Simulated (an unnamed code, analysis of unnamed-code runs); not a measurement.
**Formation energy and levels of the vacancy V_N in AlN (P6_3mc)**

Aim: at which Fermi levels does V_N in AlN (P6_3mc) change its charge? The model is a cell of 96 host atoms with 1 N taken out.

Program: the unnamed code. Level of theory: place-levels on LDA runs: charge-transition levels and formation energies with image-charge correction and potential alignment at the atomic sites. Results are calculated unless marked as measured.

## 1. Set-up

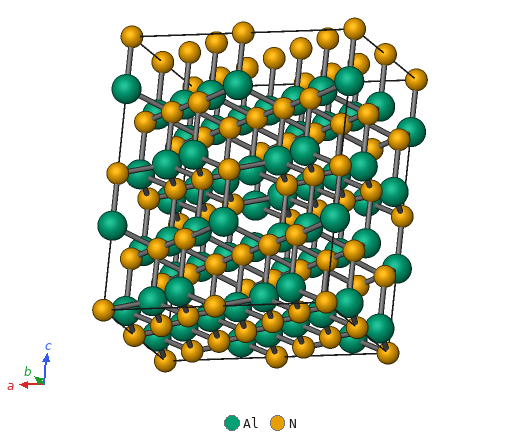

Start, viewed from a free direction; aluminium teal, nitrogen orange. Some periodic images of atoms are drawn too.

The cell holds 95 atoms: 48 Al and 47 N. Its edges and angles: a = 10.700 Å, b = 10.700 Å, c = 9.887 Å, α = 90.0°, β = 90.0°, γ = 120.0°. It derives from AlN (space group P6_3mc). Nearest the centre at fractional (0.500, 0.667, 0.439): Al77 at 1.88 Å, Al30 at 1.88 Å, Al76 at 1.88 Å, Al73 at 1.89 Å, N80 at 3.05 Å, N33 at 3.05 Å, N91 at 3.05 Å, N45 at 3.05 Å.

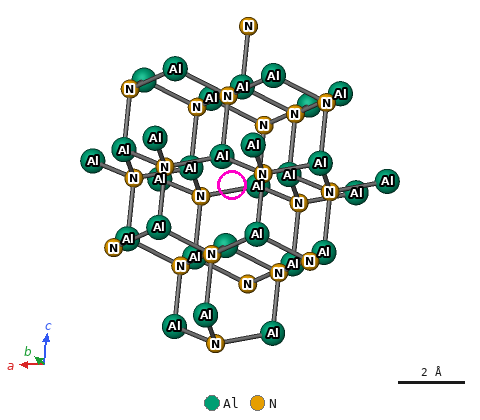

The atoms within 5 Å of the centre. A ring marks the centre wherever it is empty.

Known beforehand: the electronic dielectric constant, (4.50, 4.50, 4.73), and the static one, (8.21, 8.21, 9.77), from a response run on this crystal (DFPT, PBEsol) at that run's own cell.

The cell's shortest repeat is 9.9 Å.

## 2. Charge states

Levels follow from differences of total energies between charge states, each relaxed by itself.

Each atom starts 0.05 Å or so off its site in a random direction: a symmetric start keeps its symmetry, and would miss off-centre moves and Jahn–Teller distortions. Forces are taken at the zone centre alone. The cell holds 1 electron fewer than the neutral one, with a uniform background that keeps it neutral on the whole.

The sampling was tested on the host first: at the k-points planned (1x1x1 Gamma-centred) its energy lies 0.004 eV an atom from the dense-mesh value, under the bound of 0.02 eV set for this test; that bounds the host's error, not the defect's.

One state's input; the others differ in charge, spin, start and seed, and in occupations where the table says so.

Contents of qp1.relax_smeared/input.yaml:

```yaml
crystal:
  lattice:
    - [9.26631342, 5.34990855, 0.0]
    - [-9.26631342, 5.34990855, 0.0]
    - [0.0, 0.0, 9.8865429]
  atoms:
    - { symbol: Al, position: [0.0, 0.16666667, 0.24850377] }
    - { symbol: Al, position: [0.16666667, 0.0, 0.24850377] }
    - { symbol: Al, position: [0.33333333, 0.33333333, 0.24850377] }
    - { symbol: Al, position: [0.0, 0.33333333, 0.49850377] }
    - { symbol: Al, position: [0.16666667, 0.16666667, 0.49850377] }
    - { symbol: Al, position: [0.33333333, 0.0, 0.49850377] }
    - { symbol: "N", position: [0.0, 0.33333333, 0.18949623] }
    - { symbol: "N", position: [0.16666667, 0.16666667, 0.18949623] }
    - { symbol: "N", position: [0.33333333, 0.0, 0.18949623] }
    - { symbol: "N", position: [0.0, 0.16666667, 0.43949623] }
    - { symbol: "N", position: [0.16666667, 0.0, 0.43949623] }
    - { symbol: "N", position: [0.33333333, 0.33333333, 0.43949623] }
    - { symbol: Al, position: [0.0, 0.16666667, 0.74850377] }
    - { symbol: Al, position: [0.16666667, 0.0, 0.74850377] }
    - { symbol: Al, position: [0.33333333, 0.33333333, 0.74850377] }
    - { symbol: Al, position: [0.0, 0.33333333, 0.99850377] }
    - { symbol: Al, position: [0.16666667, 0.16666667, 0.99850377] }
    - { symbol: Al, position: [0.33333333, 0.0, 0.99850377] }
    - { symbol: "N", position: [0.0, 0.33333333, 0.68949623] }
    - { symbol: "N", position: [0.16666667, 0.16666667, 0.68949623] }
    - { symbol: "N", position: [0.33333333, 0.0, 0.68949623] }
    - { symbol: "N", position: [0.0, 0.16666667, 0.93949623] }
    - { symbol: "N", position: [0.16666667, 0.0, 0.93949623] }
    - { symbol: "N", position: [0.33333333, 0.33333333, 0.93949623] }
    - { symbol: Al, position: [0.0, 0.66666667, 0.24850377] }
    - { symbol: Al, position: [0.16666667, 0.5, 0.24850377] }
    - { symbol: Al, position: [0.33333333, 0.83333333, 0.24850377] }
    - { symbol: Al, position: [0.0, 0.83333333, 0.49850377] }
    - { symbol: Al, position: [0.16666667, 0.66666667, 0.49850377] }
    - { symbol: Al, position: [0.33333333, 0.5, 0.49850377] }
    - { symbol: "N", position: [0.0, 0.83333333, 0.18949623] }
    - { symbol: "N", position: [0.16666667, 0.66666667, 0.18949623] }
    - { symbol: "N", position: [0.33333333, 0.5, 0.18949623] }
    - { symbol: "N", position: [0.0, 0.66666667, 0.43949623] }
    - { symbol: "N", position: [0.16666667, 0.5, 0.43949623] }
    - { symbol: "N", position: [0.33333333, 0.83333333, 0.43949623] }
    - { symbol: Al, position: [0.0, 0.66666667, 0.74850377] }
    - { symbol: Al, position: [0.16666667, 0.5, 0.74850377] }
    - { symbol: Al, position: [0.33333333, 0.83333333, 0.74850377] }
    - { symbol: Al, position: [0.0, 0.83333333, 0.99850377] }
    - { symbol: Al, position: [0.16666667, 0.66666667, 0.99850377] }
    - { symbol: Al, position: [0.33333333, 0.5, 0.99850377] }
    - { symbol: "N", position: [0.0, 0.83333333, 0.68949623] }
    - { symbol: "N", position: [0.16666667, 0.66666667, 0.68949623] }
    - { symbol: "N", position: [0.33333333, 0.5, 0.68949623] }
    - { symbol: "N", position: [0.0, 0.66666667, 0.93949623] }
    - { symbol: "N", position: [0.16666667, 0.5, 0.93949623] }
    - { symbol: "N", position: [0.33333333, 0.83333333, 0.93949623] }
    - { symbol: Al, position: [0.5, 0.16666667, 0.24850377] }
    - { symbol: Al, position: [0.66666667, 0.0, 0.24850377] }
    - { symbol: Al, position: [0.83333333, 0.33333333, 0.24850377] }
    - { symbol: Al, position: [0.5, 0.33333333, 0.49850377] }
    - { symbol: Al, position: [0.66666667, 0.16666667, 0.49850377] }
    - { symbol: Al, position: [0.83333333, 0.0, 0.49850377] }
    - { symbol: "N", position: [0.5, 0.33333333, 0.18949623] }
    - { symbol: "N", position: [0.66666667, 0.16666667, 0.18949623] }
    - { symbol: "N", position: [0.83333333, 0.0, 0.18949623] }
    - { symbol: "N", position: [0.5, 0.16666667, 0.43949623] }
    - { symbol: "N", position: [0.66666667, 0.0, 0.43949623] }
    - { symbol: "N", position: [0.83333333, 0.33333333, 0.43949623] }
    - { symbol: Al, position: [0.5, 0.16666667, 0.74850377] }
    - { symbol: Al, position: [0.66666667, 0.0, 0.74850377] }
    - { symbol: Al, position: [0.83333333, 0.33333333, 0.74850377] }
    - { symbol: Al, position: [0.5, 0.33333333, 0.99850377] }
    - { symbol: Al, position: [0.66666667, 0.16666667, 0.99850377] }
    - { symbol: Al, position: [0.83333333, 0.0, 0.99850377] }
    - { symbol: "N", position: [0.5, 0.33333333, 0.68949623] }
    - { symbol: "N", position: [0.66666667, 0.16666667, 0.68949623] }
    - { symbol: "N", position: [0.83333333, 0.0, 0.68949623] }
    - { symbol: "N", position: [0.5, 0.16666667, 0.93949623] }
    - { symbol: "N", position: [0.66666667, 0.0, 0.93949623] }
    - { symbol: "N", position: [0.83333333, 0.33333333, 0.93949623] }
    - { symbol: Al, position: [0.5, 0.66666667, 0.24850377] }
    - { symbol: Al, position: [0.66666667, 0.5, 0.24850377] }
    - { symbol: Al, position: [0.83333333, 0.83333333, 0.24850377] }
    - { symbol: Al, position: [0.5, 0.83333333, 0.49850377] }
    - { symbol: Al, position: [0.66666667, 0.66666667, 0.49850377] }
    - { symbol: Al, position: [0.83333333, 0.5, 0.49850377] }
    - { symbol: "N", position: [0.5, 0.83333333, 0.18949623] }
    - { symbol: "N", position: [0.66666667, 0.66666667, 0.18949623] }
    - { symbol: "N", position: [0.83333333, 0.5, 0.18949623] }
    - { symbol: "N", position: [0.66666667, 0.5, 0.43949623] }
    - { symbol: "N", position: [0.83333333, 0.83333333, 0.43949623] }
    - { symbol: Al, position: [0.5, 0.66666667, 0.74850377] }
    - { symbol: Al, position: [0.66666667, 0.5, 0.74850377] }
    - { symbol: Al, position: [0.83333333, 0.83333333, 0.74850377] }
    - { symbol: Al, position: [0.5, 0.83333333, 0.99850377] }
    - { symbol: Al, position: [0.66666667, 0.66666667, 0.99850377] }
    - { symbol: Al, position: [0.83333333, 0.5, 0.99850377] }
    - { symbol: "N", position: [0.5, 0.83333333, 0.68949623] }
    - { symbol: "N", position: [0.66666667, 0.66666667, 0.68949623] }
    - { symbol: "N", position: [0.83333333, 0.5, 0.68949623] }
    - { symbol: "N", position: [0.5, 0.66666667, 0.93949623] }
    - { symbol: "N", position: [0.66666667, 0.5, 0.93949623] }
    - { symbol: "N", position: [0.83333333, 0.83333333, 0.93949623] }
  host:
    repeats: [2, 2, 2]
    atoms:
      - { symbol: Al, position: [0.0, 0.33333333, 0.49700755] }
      - { symbol: Al, position: [0.33333333, 0.0, 0.49700755] }
      # ... 10 more atoms of the perfect host
total_charge: 1
basis:
  ecutwfc: 420
  xc_grid: 2
hamiltonian:
  xc: lda
kpoints:
  mp_grid: { grid: [1, 1, 1] }
scf:
  occupations: { method: fermi_dirac, width: 0.01 }
  max_iter: 80
output:
  forces: true
  charged_corrections:
    epsilon: [4.5, 4.5, 4.73]
    static_epsilon: [8.21, 8.21, 9.77]
    defect_position: [0.5, 0.666667, 0.439496]
relax:
  f_tol: 0.01
  max_steps: 80
  random_displacement: { amplitude: 0.05, seed: 4987 }
checkpoint:
  write: "../qp1.relax_smeared.run"
  compress: false
  write_wavefunctions: true
  write_every: 100000
```

Run with:

```
> dft run input.yaml --threads 4 --pin off --max-ram 14131MiB --backend cpu --events-out ev --progress --plain --runs-dir out
```

The run of this state that the levels use, under LDA:

Contents of qp1.point/input.yaml:

```yaml
crystal:
  checkpoint: "../qp1.relax_smeared.run"
  host: checkpoint
total_charge: 1
basis:
  ecutwfc: 420
  xc_grid: 2
hamiltonian:
  xc: lda
kpoints:
  mp_grid: { grid: [1, 1, 1] }
scf:
  occupations: { method: fermi_dirac, width: 0.01 }
  max_iter: 80
output:
  forces: true
  eigenvalues: true
  charged_corrections:
    epsilon: [4.5, 4.5, 4.73]
    static_epsilon: [8.21, 8.21, 9.77]
    defect_position: [0.5, 0.666667, 0.439496]
  eigenstates: { localisation: true }
  populations: true
  band_densities: [{ bands: [v1, v1] }, { bands: [c1, c1] }]
  write_density: true
  write_potential: true
  volumetric_format: npy
  elf: true
checkpoint:
  write: "../qp1.point.run"
  compress: false
  write_wavefunctions: false
  write_every: 100000
```

Relaxations under LDA at the zone centre alone; times on 4 threads of Arm Neoverse N1, shared host:

| charge | moment (μB) | occupations | outcome | steps | largest displacement against the far atoms (Å) | time |
| --- | --- | --- | --- | --- | --- | --- |
| 0 | 1 | fermi-dirac | converged | 18 | 0.11 | 6 min |
| +1 | 0 | fermi-dirac | converged | 5 | 0.08 | 48 s |
| +2 | 1 | fermi-dirac | converged | 8 | 0.39 | 2.6 min |

Single points under LDA at the zone centre alone; times on 4 threads of Arm Neoverse N1, shared host:

| charge | moment (μB) | occupations | outcome | time |
| --- | --- | --- | --- | --- |
| 0 | 1 | fermi-dirac | converged | 53 s |
| +1 | 0 | fermi-dirac | converged | 20 s |
| +2 | 1 | fermi-dirac | converged | 50 s |

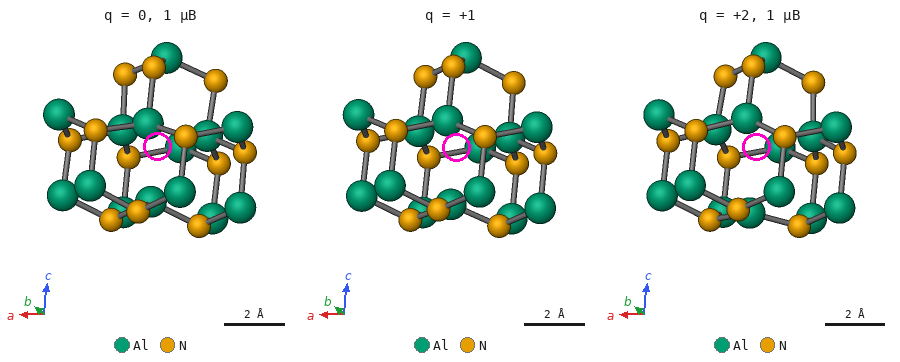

The structures near the centre after relaxation with LDA, by charge. A ring marks the centre wherever it is empty.

Distances (Å) from the ideal centre to the nearest atoms after relaxation with LDA:

| charge | moment (μB) | 1. | 2. | 3. | 4. | 5. | 6. |
| --- | --- | --- | --- | --- | --- | --- | --- |
| 0 | 1 | Al 1.83 | Al 1.85 | Al 1.85 | Al 1.90 | N 2.97 | N 3.01 |
| +1 | 0 | Al 1.92 | Al 1.92 | Al 1.92 | Al 1.97 | N 3.03 | N 3.03 |
| +2 | 1 | Al 2.07 | Al 2.07 | Al 2.08 | Al 2.28 | N 3.06 | N 3.06 |

## 3. Placing the levels, LDA

A charged cell interacts with its images and the background, and its potential has another zero than the host's. place-levels removes the first by a point-charge model, screened by the static dielectric constant since the ions have relaxed around the charge, and the second by comparing potentials at atoms far from the defect.

The host is a run of the defect-free crystal in the same cutoffs, grids and k-points, so that basis and sampling errors cancel in part in the differences. Its band edges come from a run of the primitive cell that searches the zone for them. The host is run in a cell of 12 atoms on a matching mesh. Chemical potentials are energies per atom of N (N2 molecule), run with the same functional and cutoff.

Contents of levels.point.yaml:

```yaml
host:
  run: host.point.run
  levels_from: { run: edges.point.run }
states: [q0_M1.point.run, qp1.point.run, qp2_M1.point.run]
geometry_from:
  q0_M1.point.run: q0_M1.relax_smeared.run
  qp1.point.run: qp1.relax_smeared.run
  qp2_M1.point.run: qp2_M1.relax_smeared.run
  host.point.run: host.relax.run
chemical_potentials:
  "N":
    energy: -373.57575
    dataset: "<sha256 of the dataset>"
epsilon: [4.5, 4.5, 4.73]
static_epsilon: [8.21, 8.21, 9.77]
vertical:
  - { from: qp1.point.run, to: qp1.point_neutral.run }
  - { from: qp2_M1.point.run, to: qp2_M1.point_neutral.run }
```

Run with:

```
> dft place-levels levels.point.yaml -- --threads 4 --pin off --max-ram 14131MiB
```

Numbers of over 12 decimals in the logs are rounded to 6 here.

Log:

```text
[... repeated set-up lines and file paths are left out, and long positions are rounded to six places ...]
(+2/+1) 0.059 eV beneath the valence edge, in the valence band
(+1/0) 3.498 eV above the valence edge, 0.918 eV under the conduction edge
formation energy of charge +2: +3.035 eV with the Fermi level at the valence edge
formation energy of charge +1: +2.976 eV with the Fermi level at the valence edge
formation energy of charge 0: +6.474 eV with the Fermi level at the valence edge
vertical +1 to 0: no energy, since no alignment is typed
  the change from vertical[0].from (qp1.point.run) to vertical[0].to (qp1.point_neutral.run): by its potential at epsilon [4.5, 4.5, 4.73] it stands at 0.500 0.667 0.455, with an rms radius of about 3.0 Å (1.4 1.4 2.3 Å across the planes of the cell's [...]
vertical +2 to 0: no energy, since no alignment is typed
  the change from vertical[1].from (qp2_M1.point.run) to vertical[1].to (qp2_M1.point_neutral.run): by its potential at epsilon [4.5, 4.5, 4.73] it stands at 0.500 0.667 0.465, with an rms radius of about 3.4 Å (2.0 2.0 2.0 Å across the planes of the cell's [...]
  edges by lda of host.levels_from (edges.point.run), its mesh sampled to repeats of 29.66 Å (the valence edge -0.005 eV and the conduction edge -0.003 eV from those of the host's own run), gap 4.416 eV; the host is sampled to repeats of 9.89 Å
  the defect's cells are sampled to repeats of 9.89 Å, like sampling
  charge +2: -42350.3102 eV with its correction of +0.717 eV, at epsilon [8.21, 8.21, 9.77], aligned at sites: -0.1171 eV, mean over 48 atomic sites at or beyond 4.94 Å from the defect at [0.5000, 0.6667, 0.4395], with -0.002535 for the charge's moments and [...]
  charge +1: -42343.2667 eV with its correction of +0.149 eV, at epsilon [8.21, 8.21, 9.77], aligned at sites: -0.0889 eV, mean over 48 atomic sites at or beyond 4.94 Å from the defect at [0.5000, 0.6667, 0.4395], with +0.000000 for the charge's moments and [...]
  charge 0: +0.000 eV for its dipole among its images, +0.000 omitted
  of states[2] (qp2_M1.point.run): it parts from the run at its places by a charge that spreads by about 2 Å along one vector (1.6 Å or more is wide), by its potential at epsilon [4.5, 4.5, 4.73], taken for that of held ions (one typed too small widens it), [...]
  of states[1] (qp1.point.run): it parts from the run at its places by a charge that spreads by about 2.3 Å along one vector (1.7 Å or more is wide), by its potential at epsilon [4.5, 4.5, 4.73], taken for that of held ions (one typed too small widens it), [...]
  of states[0] (q0_M1.point.run): its only k-point is the zone centre, where a defect's energies can be off by tenths of an eV or more: see "From the zone centre to a mesh" in the quickstart; [...]
  of vertical[0].from (qp1.point.run): its only k-point is the zone centre, where a defect's energies can be off by tenths of an eV or more: see "From the zone centre to a mesh" in the quickstart; [...]
  vertical[0].to (qp1.point_neutral.run): levels filled in part (TS 0.003 eV): its energy is of no whole electron's
  of vertical[0].to (qp1.point_neutral.run): its only k-point is the zone centre, where a defect's energies can be off by tenths of an eV or more: see "From the zone centre to a mesh" in the quickstart
  of vertical[1].from (qp2_M1.point.run): its only k-point is the zone centre, where a defect's energies can be off by tenths of an eV or more: see "From the zone centre to a mesh" in the quickstart; [...]
  of vertical[1].to (qp2_M1.point_neutral.run): its only k-point is the zone centre, where a defect's energies can be off by tenths of an eV or more: see "From the zone centre to a mesh" in the quickstart
```

It took 0.62 s on 4 threads of Arm Neoverse N1, shared host.

Levels between the charges placed, in eV above the valence top:

|  | gap (eV) | (+2/+1) | (+1/0) |
| --- | --- | --- | --- |
| LDA | 4.42 | -0.06 | 3.50 |

Corrections by state:

| charge | moment (μB) | image terms and alignment (eV) | band filling (eV) | ε used | over the lowest of its charge, as the program ranks them, band filling apart (eV) |
| --- | --- | --- | --- | --- | --- |
| +2 | 1.0 | 0.717 | - | principal values (8.21, 8.21, 9.77) | 0.000 |
| +1 | 0.0 | 0.149 | - | principal values (8.21, 8.21, 9.77) | 0.000 |
| 0 | 1.0 | 0.000 | - | - | 0.000 |

The charged structures listed were also run neutral, and place-levels reads from each pair, by the potential or the spins, how wide the charge is by which they differ; that can be the carrier of either run.

| charge | rms radius (Å) | spread where it is widest against the cell (Å) | wide from (Å) | reading |
| --- | --- | --- | --- | --- |
| +2 | 3.4 | 1.98 | 1.60 | wide |
| +1 | 3.0 | 2.32 | 1.71 | wide |

The neutral runs of these pairs need not share the spin of the lowest neutral state, and very wide values only mean spread over the cell.

From the program's caveats on the states, each cut to its opening words:

- charge +2 (1 μB): it parts from the run at its places by a charge that spreads by about 2 Å along one vector (1.6 Å or more is wide), by its potential at epsilon [4.5, 4.5, [...]
- charge +2 (1 μB), +1, 0 (1 μB): its only k-point is the zone centre, where a defect's energies can be off by tenths of an eV or more
- charge +1: it parts from the run at its places by a charge that spreads by about 2.3 Å along one vector (1.7 Å or more is wide), by its potential at epsilon [4.5, 4.5, [...]
- charge 0 (1 μB): its displacements don't fall off away from the defect: farther atoms stand 0.014 Å off the host's places

The host's formation energy from the elements is -1.699 eV per atom; it sets how far the chemical potentials can move.

Limit set by the element alone; other compounds of these elements are not counted. Chemical potentials from the elements' reference states: Al 0.00 eV, N -3.40 eV. Formation energy by charge state (Al-rich; gap 4.42 eV):

| charge | at valence top (eV) | at conduction bottom (eV) | correction included (eV) |
| --- | --- | --- | --- |
| +2 | -0.36 | 8.47 | 0.72 |
| +1 | -0.42 | 3.99 | 0.15 |
| 0 | 3.08 | 3.08 | 0.00 |

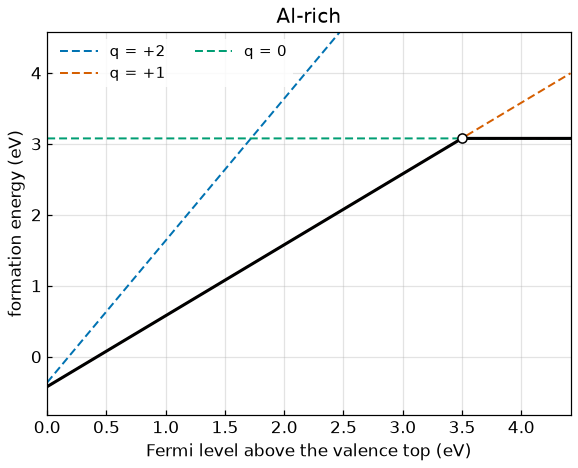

Formation energy against Fermi level; the thick line follows the lowest charge state and circles mark the transition levels.

Limit set by the element alone; other compounds of these elements are not counted. Chemical potentials from the elements' reference states: N 0.00 eV, Al -3.40 eV. Formation energy by charge state (N-rich; gap 4.42 eV):

| charge | at valence top (eV) | at conduction bottom (eV) | correction included (eV) |
| --- | --- | --- | --- |
| +2 | 3.04 | 11.87 | 0.72 |
| +1 | 2.98 | 7.39 | 0.15 |
| 0 | 6.47 | 6.47 | 0.00 |

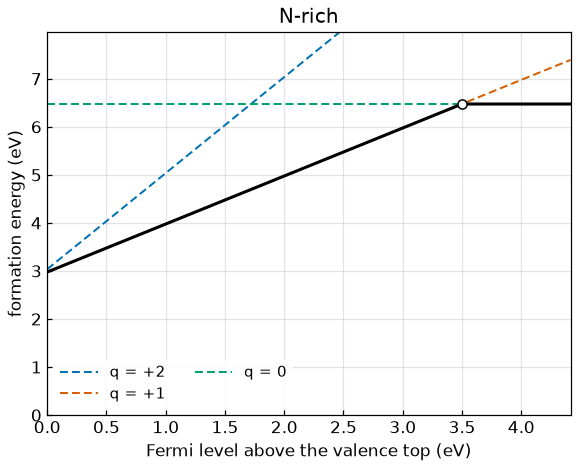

Formation energy against Fermi level; the thick line follows the lowest charge state and circles mark the transition levels.

## 4. What a wrong or other choice does

In this try the input is made faulty on purpose, to show what that does.

Another version of the file is tried.

levels.try0.yaml is levels.point.yaml with these lines changed:

```diff
-  run: host.point.run
+  run: q0_M1.point.run
```

Run with:

```
> dft place-levels levels.try0.yaml -- --threads 4 --pin off --max-ram 14131MiB
```

Log:

```text
Error: geometry_from (host.point.run): no state or end of a change is of that run, nor, for geometry_from, the host
```

Wall time 0.01 s (4 threads of Arm Neoverse N1, shared host).

The change: a defect cell named as host.

The command refused this file.

## 5. Outcome

```yaml
gap_of_the_host: 4.42 eV (LDA)
level_plus_2_plus_1: 0.06 eV below the valence top
level_plus_1_over_0: 3.50 eV above the valence top
lowest_of_the_charges_placed_just_above_the_valence_top_0p02_ev: +1
lowest_of_the_charges_placed_just_below_the_conduction_bottom_0p02_ev: 0
lowest_formation_energy_at_mid_gap_of_the_charges_run_al_rich: 1.79 eV
lowest_formation_energy_at_mid_gap_of_the_charges_run_n_rich: 5.18 eV
```

Of the charges placed (0, +1 and +2), the lowest changes at 3.50 eV (+1/0) above the valence top, in a gap of 4.42 eV. (+2/+1) lies 0.06 eV from a band edge, less than the doubt on such levels. Charges below 0 were not placed, so these runs say nothing of levels that involve them. States placed: +2 at 1 μB; +1 at 0 μB; 0 at 1 μB. Other spin states or structures, where not listed, weren't placed. What this leaves open: sampling at the zone centre alone can move energies of charged and open-shell states by tenths of an eV or more in cells of this size; LDA makes the gap too small and tends to spread out bound carriers; where a gas molecule sets a chemical potential or the host's formation energy, its binding is uncorrected.

[Logs are printed without paths, hosts, clocks, repeated set-up lines and the standing remarks that a program may print on its own settings, such as how far it seeks lower states.]

[Hosts, paths, dates, database ids (printed as entryN), source tags and the programs' standing remarks are cut or masked in the printed files.]

[Where a table of states has a column of steps, it counts the stored structures, which are thinned; the runs took as many ionic steps or more.]

[A defect's name tells the site on which it was built; relaxed atoms can leave that site.]

[For some hosts the program warned that the k-mesh of the response run may be too coarse for force constants and the static dielectric constant; such warnings are not shown here.]
